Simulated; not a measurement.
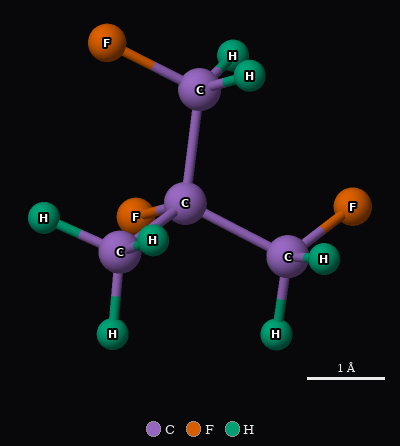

*The structure as given in the input (ball-and-stick view, seen at a tilt).*

**Single-point calculation of C₄H₇F₃ (charge −2)**

- system: C₄H₇F₃, charge −2
- method: RKS RPBE-d3bj/def2-SVPD

Some settings of this run were made unusual or wrong on purpose. The geometry comes from this level: PBE0-D4/def2-TZVP.

### Input file
```yaml
crystal:
  periodic: [false, false, false]
  atoms:
    - {symbol: C, position_ang: [-0.515930, -0.699274, 1.177326]}
    - {symbol: C, position_ang: [-0.200974, 0.286167, 0.073972]}
    - {symbol: F, position_ang: [-0.937050, 1.444640, 0.313768]}
    - {symbol: C, position_ang: [-0.638548, -0.265211, -1.266044]}
    - {symbol: F, position_ang: [-0.230995, 0.547870, -2.301838]}
    - {symbol: C, position_ang: [1.262461, 0.676338, 0.034726]}
    - {symbol: F, position_ang: [1.705832, 1.021389, 1.291850]}
    - {symbol: H, position_ang: [-1.575209, -0.961739, 1.157352]}
    - {symbol: H, position_ang: [0.076140, -1.610055, 1.068917]}
    - {symbol: H, position_ang: [-0.283940, -0.249329, 2.141602]}
    - {symbol: H, position_ang: [-1.729686, -0.328297, -1.287863]}
    - {symbol: H, position_ang: [-0.210225, -1.259467, -1.424948]}
    - {symbol: H, position_ang: [1.865601, -0.164474, -0.322432]}
    - {symbol: H, position_ang: [1.399623, 1.532240, -0.627684]}
basis:
  gaussian: {orbitals: def2-SVPD}
total_charge: -2
hamiltonian: {xc: {name: RPBE}, dispersion: d3bj}
scf: {lower_state_search: light}
output: {forces: true}
```

Run on 4 threads of Arm Neoverse V2, 23 GiB of memory available, shared host.

Command:
```bash
dft run in.yaml --threads 4 --pin off --events-out ev --progress --plain --max-ram 11315MiB
```

### Log
```
Functional definition: RPBE
  name "RPBE"
  cite "Hammer, Hansen & Nørskov, Phys. Rev. B 59, 7413 (1999) doi:10.1103/PhysRevB.59.7413"
  cite "Perdew, Burke & Ernzerhof, Phys. Rev. Lett. 77, 3865 (1996) doi:10.1103/PhysRevLett.77.3865"
  parameter kappa = 0.804
  parameter beta = 0.06672455060314922
  exchange = rpbe_x(kappa = kappa, mu = beta*pi^2/3)
  correlation = pbe_c(beta = beta)
1679 factors; their error is unknown
mean field evaluation 1: about -12384.4801 eV, gradient 7.4e1 eV
mean field evaluation 2: about -12347.4016 eV, gradient 1.5e2 eV
mean field evaluation 4: about -12394.7998 eV, gradient 2.3e1 eV
mean field evaluation 8: about -12397.1067 eV, gradient 8.4e-1 eV
mean field evaluation 16: about -12396.9947 eV, gradient 4.3e-2 eV
mean field evaluation 32: about -12395.5298 eV, gradient 5.4e0 eV
a density is far from that of the atoms, so the factors are made again for it
2067 factors; integrals over basis functions are off by at most 9.1e-4 eV
mean field -12396.99464137 eV, -455.5811500858 hartree, gradient 2.1e-5 eV, S^2 0.000000; 0 other end points of the search recorded, 0 dependent functions left out
the calculation of the forces begins
reference -12396.99467520 eV, -455.5811513290 hartree; 30, 30 occupied and 175, 175 virtual orbitals, 2067 factors
Total energy: -12398.25633656 eV, -455.6275165286 hartree
Atom 0 at    -0.515930    -0.699274     1.177326 Å, force    -0.135834     0.184648    -0.066026 eV/Å
Atom 1 at    -0.200974     0.286167     0.073972 Å, force     0.510877    -0.834717    -0.187921 eV/Å
Atom 2 at    -0.937050     1.444640     0.313768 Å, force    -0.991296     1.601841     0.339730 eV/Å
Atom 3 at    -0.638548    -0.265211    -1.266044 Å, force    -0.235674    -0.154870     0.605768 eV/Å
Atom 4 at    -0.230995     0.547870    -2.301838 Å, force     0.375522     0.753833    -1.224757 eV/Å
Atom 5 at     1.262461     0.676338     0.034726 Å, force    -0.399634    -0.231379    -0.283249 eV/Å
Atom 6 at     1.705832     1.021389     1.291850 Å, force     0.709706     0.421247     1.199981 eV/Å
Atom 7 at    -1.575209    -0.961739     1.157352 Å, force    -0.624641    -0.254011    -0.001224 eV/Å
Atom 8 at     0.076140    -1.610055     1.068917 Å, force     0.447405    -0.643310    -0.013162 eV/Å
Atom 9 at    -0.283940    -0.249329     2.141602 Å, force     0.125382     0.144666     0.443471 eV/Å
Atom 10 at    -1.729686    -0.328297    -1.287863 Å, force    -0.429526    -0.181101     0.014980 eV/Å
Atom 11 at    -0.210225    -1.259467    -1.424948 Å, force     0.203251    -0.716026    -0.091166 eV/Å
Atom 12 at     1.865601    -0.164474    -0.322432 Å, force     0.355806    -0.485001    -0.334203 eV/Å
Atom 13 at     1.399623     1.532240    -0.627684 Å, force     0.088657     0.394179    -0.402222 eV/Å
Dipole moment:    -0.063096     0.735729    -0.052997 e Å
```

### Outcome

- outcome: converged
- total energy: −12398.2563 eV
- mean-field energy: −12396.9947 eV
- dispersion energy: −1.2617 eV
- SCF solution under orbital rotations: stable
- largest force (length of the vector): 1.914 eV/Å
- wall time: 11 s (CPU time 39 s)
- peak memory: 0.69 GiB

### Diagnosis

A setting was made wrong on purpose: charge. The program still converged; that alone doesn't make its numbers results for the intended system.
